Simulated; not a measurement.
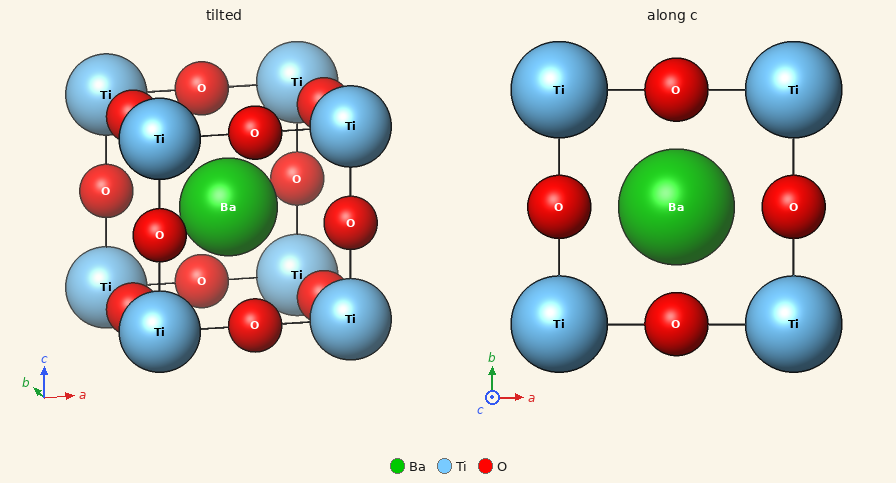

Spheres-only drawing of the structure, looking slightly off an axis and along the c axis. The conventional unit cell is outlined; an atom on or near a face, edge or corner is repeated at each equivalent position.

The box has a = 3.98 Å, b = 3.98 Å, c = 3.98 Å, α = 90.00°, β = 90.00°, γ = 90.00°.

> What composition does the cell have?

BaTiO3. The cell holds 1 Ba, 1 Ti, 3 O, counting shared atoms by their share.

> What is the Hermann-Mauguin symbol of the space group?

Pm-3m (No. 221), with Ba on 1b, Ti on 1a and O on 3d.

> Which textbook structure type do you recognise?

Cubic perovskite.

Source of the structure: a structure as deposited in the Crystallography Open Database. The cell was then strained or its atoms displaced on purpose. The atoms were relaxed in a fixed cell with DFT, PBE, plane-wave PAW, scalar-relativistic, frozen cores.

At this level of theory the cell isn't at rest (compressed, at 5 GPa), so its distances can differ from those at equilibrium, the more so the softer the solid.

The run behind this (5 atoms in its input) took 16 s of wall time on one thread of Intel Xeon at 2.5 GHz (Skylake/Cascade Lake), with a peak memory of 0.41 GiB. The host was shared, and the program was a development build.
